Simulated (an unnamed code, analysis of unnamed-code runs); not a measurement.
# Formation energy and levels of the antisite Al_S in Al2ZnS4 (Fd-3m)

Charge states of Al_S in Al2ZnS4 (Fd-3m), set against the band edges. Model: a cell of 56 host atoms with 1 S taken out and 1 Al put in.

Main program and level: unnamed code; place-levels on PBEsol runs: charge-transition levels and formation energies with image-charge correction and potential alignment at the atomic sites; PAW set soft_1.

## (1) The starting structure

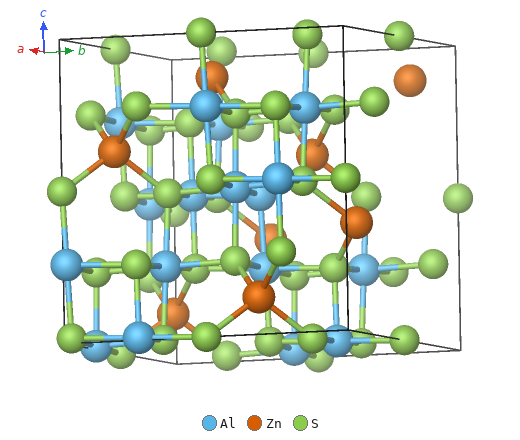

Start, viewed slightly off an axis; aluminium blue, zinc orange, sulfur green. Bonds to atoms that aren't drawn are left out. Some periodic images of atoms are drawn too.

The cell holds 56 atoms: 17 Al, 8 Zn and 31 S. Cell: a = 9.974 Å, b = 9.974 Å, c = 9.974 Å, α = 90.0°, β = 90.0°, γ = 90.0°. It derives from Al2ZnS4 (space group Fd-3m). Nearest the centre at fractional (0.384, 0.616, 0.616): Al26 at 0.00 Å, Zn18 at 2.32 Å, Al12 at 2.41 Å, Al1 at 2.41 Å, Al6 at 2.41 Å, S56 at 3.27 Å, S51 at 3.27 Å, S33 at 3.27 Å.

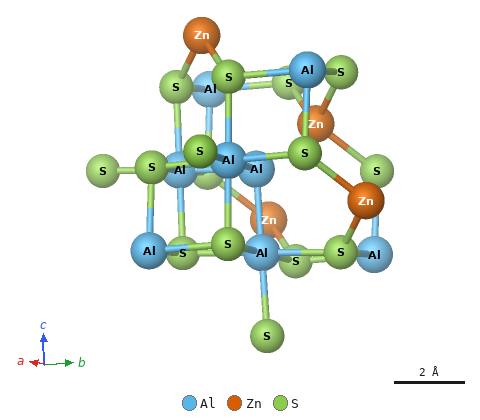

The atoms within 5 Å of the centre.

The host's dielectric constants go in as inputs: 6.54 for the electrons alone, 11.03 with the ions, from a response run on this crystal (DFPT, PBEsol) at that run's own cell.

The cell's shortest repeat is 10.0 Å.

## (2) The runs of each charge state

Levels follow from differences of total energies between charge states, each relaxed by itself.

Random displacements of about 0.05 Å break the site symmetry at the start, so that the relaxation can reach a distorted minimum if there is one. Forces are taken at the zone centre alone. The cell holds 1 electron more than the neutral one, with a uniform background that keeps it neutral on the whole.

The sampling was tested on the host first: at the k-points planned (1x1x1 Gamma-centred) its energy lies 0.037 eV an atom from the dense-mesh value, so the final energies take a denser sampling.

One state's input; the others differ in charge, spin, start and seed, and in occupations where the table says so.

qm1.relax_smeared/input.yaml

```yaml
crystal:
  lattice:
    - [9.97351626, 0.0, 0.0]
    - [0.0, 9.97351626, 0.0]
    - [0.0, 0.0, 9.97351626]
  atoms:
    - { symbol: Al, position: [0.375, 0.375, 0.625] }
    - { symbol: Al, position: [0.375, 0.875, 0.125] }
[... 3 atom lines left out ...]
    - { symbol: Al, position: [0.375, 0.625, 0.375] }
[... 5 atom lines left out ...]
    - { symbol: Al, position: [0.625, 0.625, 0.625] }
[... 2 atom lines left out ...]
    - { symbol: Al, position: [0.625, 0.375, 0.375] }
[... 2 atom lines left out ...]
    - { symbol: Zn, position: [0.25, 0.75, 0.75] }
[... 4 atom lines left out ...]
    - { symbol: Zn, position: [0.5, 0.0, 0.5] }
    - { symbol: Zn, position: [0.5, 0.5, 0.0] }
[... 1 atom line left out ...]
    - { symbol: Al, position: [0.38407402, 0.61592598, 0.61592598] }
[... 2 atom lines left out ...]
    - { symbol: S, position: [0.36592598, 0.36592598, 0.86592598] }
    - { symbol: S, position: [0.36592598, 0.86592598, 0.36592598] }
[... 2 atom lines left out ...]
    - { symbol: S, position: [0.38407402, 0.38407402, 0.38407402] }
    - { symbol: S, position: [0.38407402, 0.88407402, 0.88407402] }
[... 6 atom lines left out ...]
    - { symbol: S, position: [0.13407402, 0.36592598, 0.63407402] }
[... 2 atom lines left out ...]
    - { symbol: S, position: [0.63407402, 0.86592598, 0.63407402] }
[... 1 atom line left out ...]
    - { symbol: S, position: [0.13407402, 0.63407402, 0.36592598] }
[... 1 atom line left out ...]
    - { symbol: S, position: [0.63407402, 0.63407402, 0.86592598] }
[... 1 atom line left out ...]
    - { symbol: S, position: [0.11592598, 0.88407402, 0.61592598] }
    - { symbol: S, position: [0.61592598, 0.38407402, 0.61592598] }
[... 2 atom lines left out ...]
    - { symbol: S, position: [0.11592598, 0.61592598, 0.88407402] }
[... 1 atom line left out ...]
    - { symbol: S, position: [0.61592598, 0.61592598, 0.38407402] }
  host:
    repeats: [1, 1, 1]
    atoms:
      - { symbol: Al, position: [0.375, 0.375, 0.625] }
      - { symbol: Al, position: [0.375, 0.875, 0.125] }
      # ... 54 more atoms of the perfect host
total_charge: -1
basis:
  ecutwfc: 420
  xc_grid: 2
hamiltonian:
  xc: pbesol
  pseudopotentials: { kind: paw, paw: { folder: soft_1 }, xc_functional: pbe }
kpoints:
  mp_grid: { grid: [1, 1, 1] }
scf:
  occupations: { method: fermi_dirac, width: 0.01 }
  max_iter: 100
output:
  forces: true
  charged_corrections:
    epsilon: 6.54
    static_epsilon: 11.03
    defect_position: [0.384074, 0.615926, 0.615926]
relax:
  f_tol: 0.01
  max_steps: 80
  random_displacement: { amplitude: 0.05, seed: 661 }
checkpoint:
  write: "../qm1.relax_smeared.run"
  compress: false
  write_wavefunctions: true
  write_every: 100000
```

Started as:

```bash
> dft run input.yaml --threads 4 --pin off --max-ram 7536MiB --backend cpu --events-out ev --progress --plain --runs-dir out
```

Defect states can disperse in a cell of this size, so the energy is taken again at a 2×2×2 shifted mesh, on the relaxed structure.

The run of this state that the levels use, under PBEsol:

qm1.point/input.yaml

```yaml
crystal:
  checkpoint: "../qm1.relax_smeared.run"
  host: checkpoint
total_charge: -1
basis:
  ecutwfc: 420
  xc_grid: 2
hamiltonian:
  xc: pbesol
  pseudopotentials: { kind: paw, paw: { folder: soft_1 }, xc_functional: pbe }
kpoints:
  mp_grid: { grid: [2, 2, 2], shift: [0.5, 0.5, 0.5] }
scf:
  occupations: { method: fermi_dirac, width: 0.01 }
  max_iter: 100
output:
  forces: true
  eigenvalues: true
  charged_corrections:
    epsilon: 6.54
    static_epsilon: 11.03
    defect_position: [0.384074, 0.615926, 0.615926]
  eigenstates: { localisation: true }
  populations: true
  band_densities: [{ bands: [v1, v1] }, { bands: [c1, c1] }]
  write_density: true
  write_potential: true
  volumetric_format: npy
checkpoint:
  read: "../qm1.relax_smeared.run"
  write: "../qm1.point.run"
  compress: false
  write_wavefunctions: false
  write_every: 100000
```

Relaxations under PBEsol at the zone centre alone; times on 4 threads of Arm Neoverse V1, shared host:

```
charge  moment (μB)  occupations    outcome  steps  largest displacement against the far atoms (Å)     time
    −1            0  fermi-dirac  converged     21                                            1.22  1.7 min
     0            1  fermi-dirac  converged     14                                            1.23  2.6 min
    −1            2  fermi-dirac  converged      6                                            0.17     73 s
```

Single points under PBEsol at a 2×2×2 shifted mesh; times on 4 threads of Arm Neoverse V1, shared host:

```
charge  moment (μB)  occupations    outcome     time
    −1            0  fermi-dirac  converged     77 s
     0            1  fermi-dirac  converged  2.7 min
    −1            2  fermi-dirac  converged  2.9 min
```

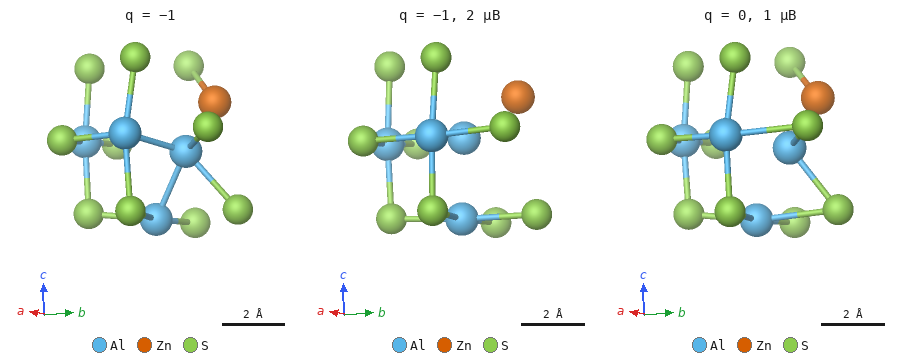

The structures near the centre after relaxation with PBEsol, by charge. Bonds to atoms that aren't drawn are left out.

Distances (Å) from Al26 to the nearest atoms after relaxation with PBEsol:

```csv
charge,moment (μB),1.,2.,3.,4.,5.,6.
−1,0,Zn 2.44,Al 2.52,Al 2.53,S 2.53,S 2.54,S 3.08
−1,2,Zn 2.33,Al 2.60,Al 2.60,Al 2.60,S 3.51,S 3.51
0,1,Zn 2.41,S 2.51,S 2.51,Al 2.59,Al 2.59,Zn 3.16
```

## (3) Placing the levels, PBEsol

A charged cell interacts with its images and the background, and its potential has another zero than the host's. place-levels removes the first by a point-charge model, screened by the static dielectric constant since the ions have relaxed around the charge, and the second by comparing potentials at atoms far from the defect.

The host is a run of the defect-free crystal in the same cutoffs, grids and k-points, so that basis and sampling errors cancel in part in the differences. Its band edges come from a run of the primitive cell that searches the zone for them. Chemical potentials are energies per atom of S (S12 rings, Pnnm, not the stable S8 form) and Al (fcc), run with the same functional and cutoff.

levels.point.yaml

```yaml
host:
  run: host.point.run
  levels_from: { run: edges.point.run }
states: [qm1.point.run, q0_M1.point.run, qm1_M2.point.run]
geometry_from:
  qm1.point.run: qm1.relax_smeared.run
  q0_M1.point.run: q0_M1.relax_smeared.run
  qm1_M2.point.run: qm1_M2.relax_smeared.run
  host.point.run: host.relax.run
chemical_potentials:
  S:
    energy: -884.879195
    dataset: "<sha256 of the dataset>"
  Al:
    energy: -524.554572
    dataset: <sha256 of the dataset>
epsilon: 6.54
static_epsilon: 11.03
vertical:
  - { from: qm1.point.run, to: qm1.point_neutral.run }
  - { from: qm1_M2.point.run, to: qm1_M2.point_neutral.run }
```

Started as:

```bash
> dft place-levels levels.point.yaml -- --threads 4 --pin off --max-ram 7536MiB
```

Numbers of over 12 decimals in the logs are rounded to 6 here.

Output:

```text
[... repeated set-up lines and file paths are left out, and long positions are rounded to six places ...]
(0/-1) 1.880 eV above the valence edge, 0.493 eV under the conduction edge
formation energy of charge 0: +5.846 eV with the Fermi level at the valence edge
formation energy of charge -1: +7.726 eV with the Fermi level at the valence edge
vertical -1 to 0: no energy, since no alignment is typed
  the change from vertical[0].from (qm1.point.run) to vertical[0].to (qm1.point_neutral.run): by its spins about the atoms it stands at 0.498 0.659 0.502, with an rms radius of about 3.1 Å (1.9 1.7 1.9 Å across the planes of the cell's vectors); [...]
vertical -1 to 0: no energy, since no alignment is typed
  the change from vertical[1].from (qm1_M2.point.run) to vertical[1].to (qm1_M2.point_neutral.run): by its potential at epsilon 6.54 it stands at 0.424 0.575 0.577, with an rms radius of about 3.0 Å (1.8 1.8 1.8 Å across the planes of the cell's vectors); [...]
  edges by pbesol of host.levels_from (edges.point.run), its mesh sampled to repeats of 35.26 Å (the valence edge +0.101 eV and the conduction edge -0.305 eV from those of the host's own run), gap 2.373 eV; the host is sampled to repeats of 28.21 Å
  the defect's cells are sampled to repeats of 28.21 Å, like sampling
  charge 0: +0.000 eV for its dipole among its images, +0.000 omitted
  charge -1: -62642.2654 eV with its correction of +0.192 eV, at epsilon 11.03, aligned at sites: -0.0064 eV, mean over 29 atomic sites at or beyond 4.99 Å from the host's site at [0.3842, 0.6158, 0.6158] by the defect at [0.3841, 0.6159, 0.6159], with [...]
  charge -1: states[0] (qm1.point.run) stands 0.711 eV higher, with a moment of 0.00 μB against 2.00
  of states[2] (qm1_M2.point.run): how wide its charge is, is not read beside other atoms or cores, and a band state would take no correction. [...]
  of states[0] (qm1.point.run): it parts from the run at its places by a charge that spreads by about 1.9 Å along one vector (1.7 Å or more is wide), by the spins about the atoms, where the cell does not tell a trapped carrier from a band state. [...]
  of vertical[0].from (qm1.point.run): its displacements don't fall off away from the defect: farther atoms stand 0.052 Å off the host's places. [...]
  of vertical[0].to (qm1.point_neutral.run): its displacements don't fall off away from the defect: farther atoms stand 0.052 Å off the host's places. [...]
  of vertical[1].from (qm1_M2.point.run): it parts from the run at its places by a charge that spreads by about 1.8 Å along one vector (1.7 Å or more is wide), by its potential at epsilon 6.54, taken for that of held ions (one typed too small widens it), [...]
  vertical[1].to (qm1_M2.point_neutral.run): levels filled in part (TS 0.006 eV): its energy is of no whole electron's
```

The job ended after 0.4 s (4 threads of Arm Neoverse V1, shared host).

Levels between the charges placed, in eV above the valence top:

|  | gap (eV) | (0/−1) |
| --- | --- | --- |
| PBEsol | 2.37 | 1.88 |

Corrections by state:

```csv
charge,moment (μB),image terms and alignment (eV),band filling (eV),ε used,"over the lowest of its charge, as the program ranks them, band filling apart (eV)"
0,1.0,0.000,-,-,0.000
−1,2.0,0.192,-,11.03,0.000
−1,0.0,0.192,-,11.03,0.711
```

The charged structures listed were also run neutral, and place-levels reads from each pair, by the potential or the spins, how wide the charge is by which they differ; that can be the carrier of either run.

| charge | rms radius (Å) | spread where it is widest against the cell (Å) | wide from (Å) | reading |
| --- | --- | --- | --- | --- |
| −1 | 3.0 | 1.76 | 1.73 | wide |

The neutral runs of these pairs need not share the spin of the lowest neutral state, and very wide values only mean spread over the cell.

From the program's caveats on the states, each cut to its opening words:

- charge −1 (2 μB): how wide its charge is, is not read beside other atoms or cores, and a band state would take no correction
- charge −1 (2 μB): the host's ions (past the first shell or, of a walk that freed a part, those that it held) aren't shown at rest: they stand up to 0.139 Å off their sites, 1.91 [...]
- charge −1: it parts from the run at its places by a charge that spreads by about 1.9 Å along one vector (1.7 Å or more is wide), by the spins about the atoms, where the [...]
- charge −1: the host's ions (past the first shell or, of a walk that freed a part, those that it held) aren't shown at rest: they stand up to 0.276 Å off their sites, 2.60 [...]
- charge −1: its sublattices stand up to 0.0691 Å off the host's, which by the two runs' forces adds about +0.01 eV to its energy against the host's, and moves the band [...]
- charge −1: its displacements don't fall off away from the defect: farther atoms stand 0.052 Å off the host's places

Chemical potentials of the elements' reference phases, run alike. Formation energies (elemental references), with the Fermi level at the valence top and at the conduction bottom (gap 2.37 eV):

```
charge  at valence top (eV)  at conduction bottom (eV)  correction included (eV)
     0                 5.85                       5.85                      0.00
    −1                 7.73                       5.35                      0.19
```

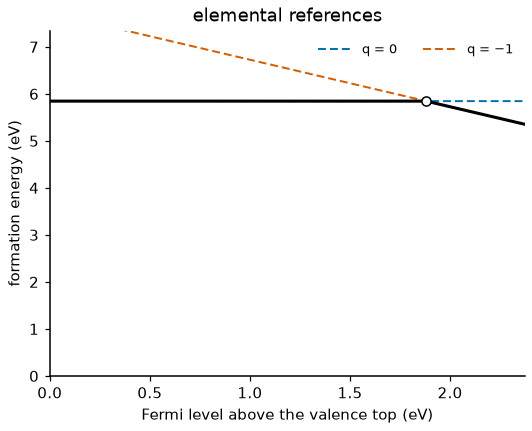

Formation energy against Fermi level; the thick line follows the lowest charge state and circles mark the transition levels.

Charge transition levels, in eV, zero at the valence-band top of the host:

```
      conduction bottom  valence top
Al_S               2.37         0.00
```

|  | level | energy (eV) |
| --- | --- | --- |
| Al_S | (0/−1) | 1.88 |

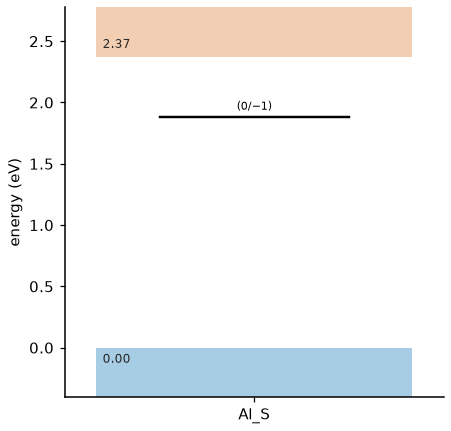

Charge transition levels. Shaded: valence and conduction bands.

## (4) The same at the relaxations' own k-points

The relaxations' own energies give the levels at their sampling, for comparison.

levels.relax_mesh.yaml

```yaml
host:
  run: host.relax.run
  levels_from: { run: edges.relax.run }
states: [qm1.relax_smeared.run, q0_M1.relax_smeared.run, qm1_M2.relax_smeared.run]
chemical_potentials:
  S:
    energy: -884.879195
    dataset: "<sha256 of the dataset>"
  Al:
    energy: -524.554572
    dataset: <sha256 of the dataset>
```

Started as:

```bash
> dft place-levels levels.relax_mesh.yaml -- --threads 4 --pin off --max-ram 7536MiB
```

Output:

```text
(0/-1) 2.177 eV above the valence edge, 0.196 eV under the conduction edge
formation energy of charge 0: +5.029 eV with the Fermi level at the valence edge
formation energy of charge -1: +7.206 eV with the Fermi level at the valence edge
  edges by pbesol of host.levels_from (edges.relax.run), its mesh sampled to repeats of 35.26 Å (the valence edge -0.002 eV and the conduction edge -0.007 eV from those of the host's own run), gap 2.373 eV; the host is sampled to repeats of 9.97 Å
[... the lines on each state left out ...]
```

Elapsed: 0.15 s, on 4 threads.

Levels between neighbouring charges, in eV above the valence top:

```csv
,gap (eV),(0/−1)
the zone centre alone,2.37,2.18
a 2×2×2 shifted mesh,2.37,1.88
```

Going from the zone centre alone to a 2×2×2 shifted mesh moves the levels that carry no band-filling term by up to 0.30 eV and formation energies against the elements by up to 0.82 eV.

## (5) What a wrong or other choice does

The levels are placed again with one choice changed, to see how much they rest on it.

levels.try0.yaml is levels.point.yaml with these lines changed:

```diff
-epsilon: 6.54
-static_epsilon: 11.03
+epsilon: 8.7
+static_epsilon: 14.67
```

Started as:

```bash
> dft place-levels levels.try0.yaml -- --threads 4 --pin off --max-ram 7536MiB
```

Output:

```text
(0/-1) 1.851 eV above the valence edge, 0.522 eV under the conduction edge
formation energy of charge 0: +5.846 eV with the Fermi level at the valence edge
formation energy of charge -1: +7.697 eV with the Fermi level at the valence edge
vertical -1 to 0: no energy, since no alignment is typed
vertical -1 to 0: no energy, since no alignment is typed
[...]
[... the lines on each state left out ...]
```

Wall time 0.39 s (4 threads of Arm Neoverse V1, shared host).

The change: dielectric constants a third too high.

Levels in eV above the valence top; the changed ones are not the defect's:

```
           gap (eV)  (0/−1)
  changed      2.37    1.85
as set up      2.37    1.88
```

The largest shift is 0.03 eV.

## (6) Summary of results

```
gap of the host                                                             : 2.37 eV (PBEsol)
level (0/minus 1)                                                           : 1.88 eV above the valence top
lowest of the charges placed, just above the valence top (0.02 eV)          : 0
lowest of the charges placed, just below the conduction bottom (0.02 eV)    : −1
lowest formation energy at mid-gap of the charges run, elemental references : 5.85 eV
standing of these levels                                                    : doubtful, see below
```

What this shows: Of the charges placed (−1 and 0), the lowest changes at 1.88 eV (0/−1) above the valence top, in a gap of 2.37 eV. A neutral run at a charged structure lies 0.16 eV below the neutral state placed. Unless it holds a band carrier, charge 0 isn't at its lowest here, and with that energy the steps would read (0/−1) 2.04 eV, which can change which charges are lowest. Charges above 0 and below −1 were not placed, so these runs say nothing of levels that involve them. States placed: 0 at 1 μB; −1 at 2 μB and 0 μB. Other spin states or structures, where not listed, weren't placed. At charge −1 and 0 the atom put in ends up to 1.2 Å from its starting place, so the name tells the start alone and the levels can join different sites. Going from the zone centre alone to a 2×2×2 shifted mesh moves the levels that carry no band-filling term by up to 0.30 eV and formation energies against the elements by up to 0.82 eV. Limits: PBEsol makes the gap too small and tends to spread out bound carriers; force components of up to 0.76 eV/Å remain in a run at the final settings.

[Logs are printed without paths, hosts, clocks, repeated set-up lines and the standing remarks that a program may print on its own settings, such as how far it seeks lower states.]

[Hosts, paths, dates, database ids (printed as entryN), source tags and the programs' standing remarks are cut or masked in the printed files.]

[Where a table of states has a column of steps, it counts the stored structures, which are thinned; the runs took as many ionic steps or more.]

[A defect's name tells the site on which it was built; relaxed atoms can leave that site.]

[For some hosts the program warned that the k-mesh of the response run may be too coarse for force constants and the static dielectric constant; such warnings are not shown here.]
